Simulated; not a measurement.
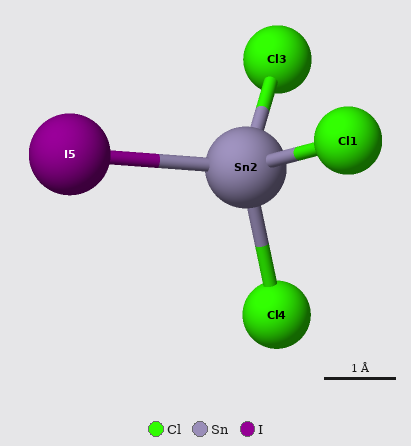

Figure 1. The input geometry (ball-and-stick view, seen at a tilt; atoms are numbered from 1 in the order of the input). Sticks mark near contacts. Bond lengths as drawn: Cl–Sn 2.30 Å and I–Sn 2.64 Å.

**SnICl$_{3}$: molecular dynamics (part 1 of 2)**

System: SnICl$_{3}$, SMILES [Cl][Sn]([Cl])([Cl])[I].
Method: RKS revPBE-d4/def2-SVP.

The geometry comes from this level: PBE0-D4/def2-TZVP. Figures and captions count atoms from 1; the log counts them from 0 in places.

## What the program printed
```
Functional definition: revPBE
  name "revPBE"
  cite "Zhang & Yang, Phys. Rev. Lett. 80, 890 (1998) doi:10.1103/PhysRevLett.80.890"
  cite "Perdew, Burke & Ernzerhof, Phys. Rev. Lett. 77, 3865 (1996) doi:10.1103/PhysRevLett.77.3865"
  parameter kappa = 1.245
  parameter beta = 0.06672455060314922
  exchange = pbe_x(kappa = kappa, mu = beta*pi^2/3)
  correlation = pbe_c(beta = beta)
1192 factors; their error is unknown
mean field evaluation 1: about -51487.2466 eV, gradient 2.1e1 eV
mean field evaluation 2: about -51484.9931 eV, gradient 3.6e1 eV
mean field evaluation 4: about -51488.4018 eV, gradient 7.0e-1 eV
mean field evaluation 8: about -51488.3675 eV, gradient 1.2e-2 eV
mean field -51488.36749536 eV, -1892.1626053855 hartree, gradient 8.0e-5 eV, S^2 0.000000; 0 other end points of the search recorded, 0 dependent functions left out
the calculation of the forces begins
reference -51488.36753776 eV, -1892.1626069437 hartree; 49, 49 occupied and 57, 57 virtual orbitals, 1192 factors
md step     0: t =     0.00 fs  T =  1500.0 K  F+E_penalty+E_count = -51488.91283850 eV  E_kin = 0.581670 eV  conserved = -51488.33116851 eV  (25 SCF iters)
these checks for a lower state are left out or cut short: starts, cluster_reference, orbital_swaps, neighbouring_geometries, increment
1192 factors; their error is unknown
mean field evaluation 16: about -51488.3911 eV, gradient 1.0e0 eV
mean field -51488.35593296 eV, -1892.1621804750 hartree, gradient 5.5e-5 eV, S^2 0.000000; 0 other end points of the search recorded, 0 dependent functions left out
the calculation of the forces begins
reference -51488.35597536 eV, -1892.1621820333 hartree; 49, 49 occupied and 57, 57 virtual orbitals, 1192 factors
md step     1: t =     1.00 fs  T =  1472.8 K  F+E_penalty+E_count = -51488.90230319 eV  E_kin = 0.571138 eV  conserved = -51488.33116546 eV  (24 SCF iters)
[... from here on the SCF iterations and repeated set-up lines of each step are left out, up to the last step ...]
md step     2: t =     2.00 fs  T =  1439.6 K  F+E_penalty+E_count = -51488.88938675 eV  E_kin = 0.558230 eV  conserved = -51488.33115686 eV  (24 SCF iters)
md step     3: t =     3.00 fs  T =  1400.6 K  F+E_penalty+E_count = -51488.87427039 eV  E_kin = 0.543128 eV  conserved = -51488.33114222 eV  (25 SCF iters)
md step     4: t =     4.00 fs  T =  1356.7 K  F+E_penalty+E_count = -51488.85722751 eV  E_kin = 0.526106 eV  conserved = -51488.33112139 eV  (24 SCF iters)
md step     5: t =     5.00 fs  T =  1308.8 K  F+E_penalty+E_count = -51488.83862484 eV  E_kin = 0.507530 eV  conserved = -51488.33109490 eV  (25 SCF iters)
md step     6: t =     6.00 fs  T =  1258.1 K  F+E_penalty+E_count = -51488.81891695 eV  E_kin = 0.487854 eV  conserved = -51488.33106284 eV  (25 SCF iters)
md step     7: t =     7.00 fs  T =  1205.9 K  F+E_penalty+E_count = -51488.79863808 eV  E_kin = 0.467611 eV  conserved = -51488.33102681 eV  (24 SCF iters)
md step     8: t =     8.00 fs  T =  1153.7 K  F+E_penalty+E_count = -51488.77838411 eV  E_kin = 0.447396 eV  conserved = -51488.33098790 eV  (24 SCF iters)
md step     9: t =     9.00 fs  T =  1103.3 K  F+E_penalty+E_count = -51488.75879176 eV  E_kin = 0.427844 eV  conserved = -51488.33094772 eV  (25 SCF iters)
md step    10: t =    10.00 fs  T =  1056.3 K  F+E_penalty+E_count = -51488.74051147 eV  E_kin = 0.409603 eV  conserved = -51488.33090816 eV  (24 SCF iters)
md step    11: t =    11.00 fs  T =  1014.2 K  F+E_penalty+E_count = -51488.72417722 eV  E_kin = 0.393306 eV  conserved = -51488.33087165 eV  (24 SCF iters)
md step    12: t =    12.00 fs  T =   978.7 K  F+E_penalty+E_count = -51488.71037295 eV  E_kin = 0.379533 eV  conserved = -51488.33083997 eV  (24 SCF iters)
md step    13: t =    13.00 fs  T =   951.0 K  F+E_penalty+E_count = -51488.69960184 eV  E_kin = 0.368787 eV  conserved = -51488.33081533 eV  (25 SCF iters)
md step    14: t =    14.00 fs  T =   932.1 K  F+E_penalty+E_count = -51488.69225617 eV  E_kin = 0.361457 eV  conserved = -51488.33079900 eV  (25 SCF iters)
md step    15: t =    15.00 fs  T =   922.7 K  F+E_penalty+E_count = -51488.68859467 eV  E_kin = 0.357803 eV  conserved = -51488.33079209 eV  (25 SCF iters)
md step    16: t =    16.00 fs  T =   923.0 K  F+E_penalty+E_count = -51488.68872635 eV  E_kin = 0.357931 eV  conserved = -51488.33079517 eV  (25 SCF iters)
md step    17: t =    17.00 fs  T =   933.0 K  F+E_penalty+E_count = -51488.69260332 eV  E_kin = 0.361795 eV  conserved = -51488.33080801 eV  (24 SCF iters)
md step    18: t =    18.00 fs  T =   952.1 K  F+E_penalty+E_count = -51488.70002343 eV  E_kin = 0.369194 eV  conserved = -51488.33082960 eV  (24 SCF iters)
md step    19: t =    19.00 fs  T =   979.4 K  F+E_penalty+E_count = -51488.71064278 eV  E_kin = 0.379784 eV  conserved = -51488.33085882 eV  (25 SCF iters)
md step    20: t =    20.00 fs  T =  1013.7 K  F+E_penalty+E_count = -51488.72399511 eV  E_kin = 0.393101 eV  conserved = -51488.33089380 eV  (26 SCF iters)
md step    21: t =    21.00 fs  T =  1053.7 K  F+E_penalty+E_count = -51488.73951906 eV  E_kin = 0.408586 eV  conserved = -51488.33093278 eV  (25 SCF iters)
md step    22: t =    22.00 fs  T =  1097.6 K  F+E_penalty+E_count = -51488.75658785 eV  E_kin = 0.425614 eV  conserved = -51488.33097355 eV  (25 SCF iters)
md step    23: t =    23.00 fs  T =  1143.8 K  F+E_penalty+E_count = -51488.77454180 eV  E_kin = 0.443528 eV  conserved = -51488.33101391 eV  (25 SCF iters)
md step    24: t =    24.00 fs  T =  1190.5 K  F+E_penalty+E_count = -51488.79271988 eV  E_kin = 0.461668 eV  conserved = -51488.33105221 eV  (25 SCF iters)
md step    25: t =    25.00 fs  T =  1236.3 K  F+E_penalty+E_count = -51488.81048780 eV  E_kin = 0.479401 eV  conserved = -51488.33108708 eV  (25 SCF iters)
md step    26: t =    26.00 fs  T =  1279.4 K  F+E_penalty+E_count = -51488.82726169 eV  E_kin = 0.496145 eV  conserved = -51488.33111712 eV  (25 SCF iters)
md step    27: t =    27.00 fs  T =  1318.8 K  F+E_penalty+E_count = -51488.84252774 eV  E_kin = 0.511386 eV  conserved = -51488.33114176 eV  (25 SCF iters)
md step    28: t =    28.00 fs  T =  1353.1 K  F+E_penalty+E_count = -51488.85585406 eV  E_kin = 0.524694 eV  conserved = -51488.33116024 eV  (25 SCF iters)
md step    29: t =    29.00 fs  T =  1381.5 K  F+E_penalty+E_count = -51488.86689907 eV  E_kin = 0.535726 eV  conserved = -51488.33117275 eV  (25 SCF iters)
md step    30: t =    30.00 fs  T =  1403.5 K  F+E_penalty+E_count = -51488.87541281 eV  E_kin = 0.544233 eV  conserved = -51488.33117985 eV  (24 SCF iters)
md step    31: t =    31.00 fs  T =  1418.5 K  F+E_penalty+E_count = -51488.88123315 eV  E_kin = 0.550052 eV  conserved = -51488.33118130 eV  (25 SCF iters)
md step    32: t =    32.00 fs  T =  1426.3 K  F+E_penalty+E_count = -51488.88428198 eV  E_kin = 0.553104 eV  conserved = -51488.33117809 eV  (24 SCF iters)
md step    33: t =    33.00 fs  T =  1427.1 K  F+E_penalty+E_count = -51488.88455569 eV  E_kin = 0.553385 eV  conserved = -51488.33117074 eV  (25 SCF iters)
md step    34: t =    34.00 fs  T =  1420.8 K  F+E_penalty+E_count = -51488.88211678 eV  E_kin = 0.550957 eV  conserved = -51488.33115985 eV  (25 SCF iters)
md step    35: t =    35.00 fs  T =  1407.9 K  F+E_penalty+E_count = -51488.87708433 eV  E_kin = 0.545938 eV  conserved = -51488.33114619 eV  (24 SCF iters)
md step    36: t =    36.00 fs  T =  1388.7 K  F+E_penalty+E_count = -51488.86962306 eV  E_kin = 0.538492 eV  conserved = -51488.33113059 eV  (25 SCF iters)
md step    37: t =    37.00 fs  T =  1363.7 K  F+E_penalty+E_count = -51488.85993218 eV  E_kin = 0.528818 eV  conserved = -51488.33111368 eV  (25 SCF iters)
md step    38: t =    38.00 fs  T =  1333.6 K  F+E_penalty+E_count = -51488.84823471 eV  E_kin = 0.517139 eV  conserved = -51488.33109614 eV  (25 SCF iters)
md step    39: t =    39.00 fs  T =  1298.9 K  F+E_penalty+E_count = -51488.83476758 eV  E_kin = 0.503689 eV  conserved = -51488.33107828 eV  (25 SCF iters)
md step    40: t =    40.00 fs  T =  1260.3 K  F+E_penalty+E_count = -51488.81977446 eV  E_kin = 0.488714 eV  conserved = -51488.33106083 eV  (25 SCF iters)
md step    41: t =    41.00 fs  T =  1218.4 K  F+E_penalty+E_count = -51488.80349864 eV  E_kin = 0.472455 eV  conserved = -51488.33104387 eV  (26 SCF iters)
md step    42: t =    42.00 fs  T =  1173.7 K  F+E_penalty+E_count = -51488.78617946 eV  E_kin = 0.455152 eV  conserved = -51488.33102772 eV  (25 SCF iters)
md step    43: t =    43.00 fs  T =  1127.0 K  F+E_penalty+E_count = -51488.76804815 eV  E_kin = 0.437036 eV  conserved = -51488.33101224 eV  (25 SCF iters)
md step    44: t =    44.00 fs  T =  1078.8 K  F+E_penalty+E_count = -51488.74932623 eV  E_kin = 0.418328 eV  conserved = -51488.33099799 eV  (25 SCF iters)
md step    45: t =    45.00 fs  T =  1029.5 K  F+E_penalty+E_count = -51488.73022179 eV  E_kin = 0.399237 eV  conserved = -51488.33098484 eV  (26 SCF iters)
md step    46: t =    46.00 fs  T =   979.8 K  F+E_penalty+E_count = -51488.71092861 eV  E_kin = 0.379956 eV  conserved = -51488.33097277 eV  (26 SCF iters)
md step    47: t =    47.00 fs  T =   930.1 K  F+E_penalty+E_count = -51488.69162484 eV  E_kin = 0.360663 eV  conserved = -51488.33096178 eV  (26 SCF iters)
md step    48: t =    48.00 fs  T =   880.7 K  F+E_penalty+E_count = -51488.67247263 eV  E_kin = 0.341521 eV  conserved = -51488.33095199 eV  (26 SCF iters)
md step    49: t =    49.00 fs  T =   832.1 K  F+E_penalty+E_count = -51488.65361763 eV  E_kin = 0.322674 eV  conserved = -51488.33094327 eV  (26 SCF iters)
these checks for a lower state are left out or cut short: starts, cluster_reference, orbital_swaps, neighbouring_geometries, increment
1192 factors; their error is unknown
mean field -51488.12983937 eV, -1892.1538716890 hartree, gradient 6.1e-5 eV, S^2 0.000000; 0 other end points of the search recorded, 0 dependent functions left out
the calculation of the forces begins
reference -51488.12988280 eV, -1892.1538732849 hartree; 49, 49 occupied and 57, 57 virtual orbitals, 1192 factors
1192 factors; their error is unknown
mean field -51488.12983937 eV, -1892.1538716890 hartree, gradient 6.1e-5 eV, S^2 0.000000; 1 other end points of the search recorded, 0 dependent functions left out
the calculation of the forces begins
reference -51488.12988280 eV, -1892.1538732849 hartree; 49, 49 occupied and 57, 57 virtual orbitals, 1192 factors
md step    50: t =    50.00 fs  T =   784.6 K  F+E_penalty+E_count = -51488.63518999 eV  E_kin = 0.304254 eV  conserved = -51488.33093560 eV  (27 SCF iters)
```

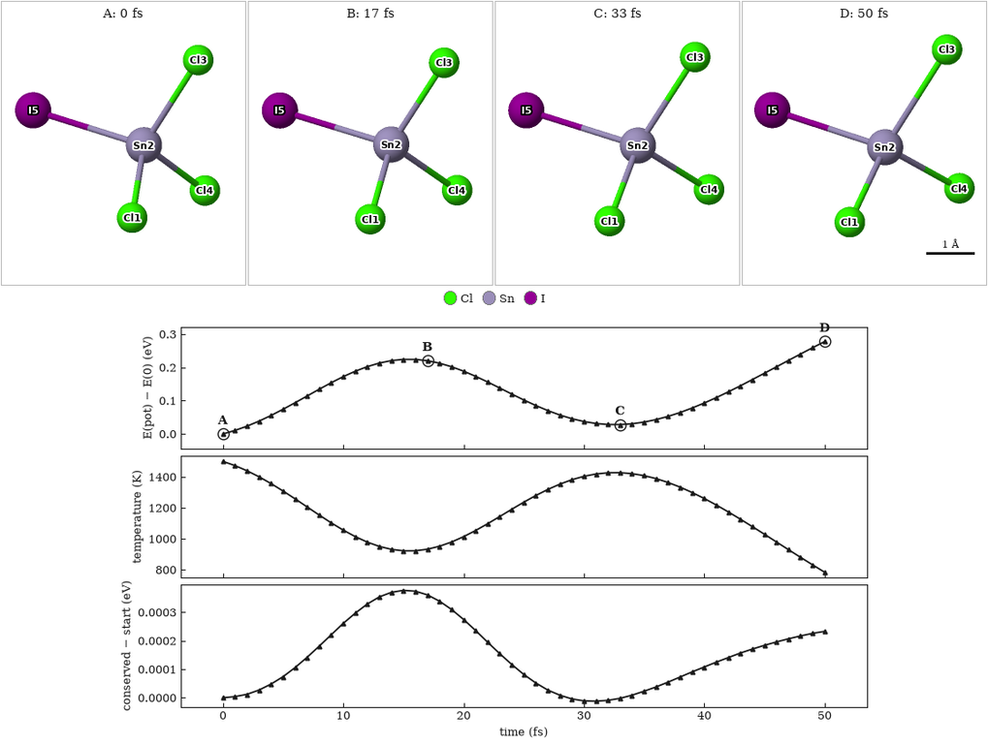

Figure 2. Frames of the molecular dynamics (ball-and-stick, seen at a tilt) above the curves, on which the letters mark them. The trajectory kept here has 51 frames over 50 fs. The temperature starts at 1500 K, ranges from 785 to 1500 K and averages 1221 K over the second half. The potential energy ends 0.278 eV above its first value. The conserved quantity stays within 0.00039 eV. After an unweighted best fit of the last frame on the first, the root-mean-square displacement is 0.27 Å.

```
Total energy: -51488.63523342 eV, -1892.1724445778 hartree
Atom 0 at    -1.252828    -0.030746     2.072708 Å, force     0.452500    -0.362716    -0.600380 eV/Å
Atom 1 at    -0.024641    -0.084150    -0.020767 Å, force     1.143217    -0.769747     0.197964 eV/Å
Atom 2 at     2.424659    -0.778550    -0.023381 Å, force    -1.581195     0.461937     0.232673 eV/Å
Atom 3 at    -0.830106    -1.665082    -1.636133 Å, force    -0.030886     0.407086     0.436942 eV/Å
Atom 4 at    -0.159901     2.507239    -0.623137 Å, force     0.016364     0.263439    -0.267200 eV/Å
Dipole moment:    -0.166573     0.289792    -0.063050 e Å
```

## Trajectory as extended XYZ (Å, eV, eV/Å), 35 of the 51 frames kept, from step=0 to step=50
```
5
Properties=species:S:1:pos:R:3:forces:R:3 step=0 time_fs=0.0 energy=-51488.91284 temperature=1500.0
Cl   -1.0457   -0.4023    2.0083   -0.4427  -0.1383   0.8359
Sn    0.0121   -0.0476    0.0010   -0.0252   0.3892  -0.1104
Cl    2.2032   -0.6956    0.2316    0.9148  -0.2608   0.0935
Cl   -0.9679   -1.4107   -1.5660   -0.4101  -0.5596  -0.6575
I    -0.1518    2.4826   -0.7164   -0.0369   0.5695  -0.1615
5
Properties=species:S:1:pos:R:3:forces:R:3 step=1 time_fs=1.0 energy=-51488.90230 temperature=1472.8
Cl   -1.0488   -0.3935    2.0068   -0.4465  -0.1444   0.8471
Sn    0.0148   -0.0487    0.0016   -0.2595   0.4196  -0.1913
Cl    2.1942   -0.6933    0.2247    1.1306  -0.3255   0.1217
Cl   -0.9646   -1.4162   -1.5677   -0.3868  -0.5202  -0.6116
I    -0.1519    2.4821   -0.7141   -0.0377   0.5705  -0.1660
5
Properties=species:S:1:pos:R:3:forces:R:3 step=3 time_fs=3.0 energy=-51488.87427 temperature=1400.6
Cl   -1.0553   -0.3762    2.0045   -0.4462  -0.1544   0.8546
Sn    0.0202   -0.0507    0.0027   -0.7516   0.4768  -0.3422
Cl    2.1773   -0.6890    0.2111    1.5744  -0.4586   0.1761
Cl   -0.9583   -1.4276   -1.5717   -0.3372  -0.4359  -0.5137
I    -0.1521    2.4811   -0.7095   -0.0394   0.5720  -0.1748
5
Properties=species:S:1:pos:R:3:forces:R:3 step=4 time_fs=4.0 energy=-51488.85723 temperature=1356.7
Cl   -1.0587   -0.3676    2.0037   -0.4420  -0.1583   0.8509
Sn    0.0228   -0.0516    0.0032   -1.0043   0.5031  -0.4108
Cl    2.1694   -0.6871    0.2043    1.7979  -0.5257   0.2018
Cl   -0.9553   -1.4335   -1.5739   -0.3114  -0.3917  -0.4627
I    -0.1522    2.4807   -0.7073   -0.0402   0.5726  -0.1791
5
Properties=species:S:1:pos:R:3:forces:R:3 step=6 time_fs=6.0 energy=-51488.81892 temperature=1258.1
Cl   -1.0659   -0.3506    2.0028   -0.4256  -0.1643   0.8292
Sn    0.0277   -0.0534    0.0041   -1.5079   0.5489  -0.5316
Cl    2.1552   -0.6835    0.1910    2.2342  -0.6568   0.2486
Cl   -0.9496   -1.4456   -1.5786   -0.2590  -0.3012  -0.3584
I    -0.1524    2.4800   -0.7028   -0.0417   0.5735  -0.1878
5
Properties=species:S:1:pos:R:3:forces:R:3 step=7 time_fs=7.0 energy=-51488.79864 temperature=1205.9
Cl   -1.0697   -0.3421    2.0027   -0.4135  -0.1666   0.8116
Sn    0.0300   -0.0542    0.0045   -1.7518   0.5672  -0.5827
Cl    2.1490   -0.6821    0.1844    2.4405  -0.7189   0.2692
Cl   -0.9468   -1.4518   -1.5811   -0.2329  -0.2556  -0.3060
I    -0.1525    2.4797   -0.7006   -0.0424   0.5739  -0.1921
5
Properties=species:S:1:pos:R:3:forces:R:3 step=9 time_fs=9.0 energy=-51488.75879 temperature=1103.3
Cl   -1.0776   -0.3253    2.0031   -0.3820  -0.1703   0.7642
Sn    0.0341   -0.0557    0.0052   -2.2049   0.5914  -0.6652
Cl    2.1386   -0.6797    0.1715    2.8119  -0.8309   0.3036
Cl   -0.9414   -1.4643   -1.5864   -0.1816  -0.1648  -0.2021
I    -0.1528    2.4792   -0.6963   -0.0434   0.5746  -0.2005
5
Properties=species:S:1:pos:R:3:forces:R:3 step=10 time_fs=10.0 energy=-51488.74051 temperature=1056.3
Cl   -1.0817   -0.3170    2.0037   -0.3629  -0.1718   0.7350
Sn    0.0359   -0.0564    0.0054   -2.4064   0.5957  -0.6963
Cl    2.1345   -0.6788    0.1651    2.9699  -0.8786   0.3170
Cl   -0.9388   -1.4707   -1.5892   -0.1568  -0.1202  -0.1512
I    -0.1529    2.4791   -0.6941   -0.0438   0.5749  -0.2047
```

Run time: a run of the calculation behind this (5 atoms in its input) took 56 s on 4 threads of Arm Neoverse V1. Launch command: `dft run in.yaml --threads 4 --pin off --events-out ev --progress --plain --max-ram 10444MiB`. The host was shared, and the program was a development build.
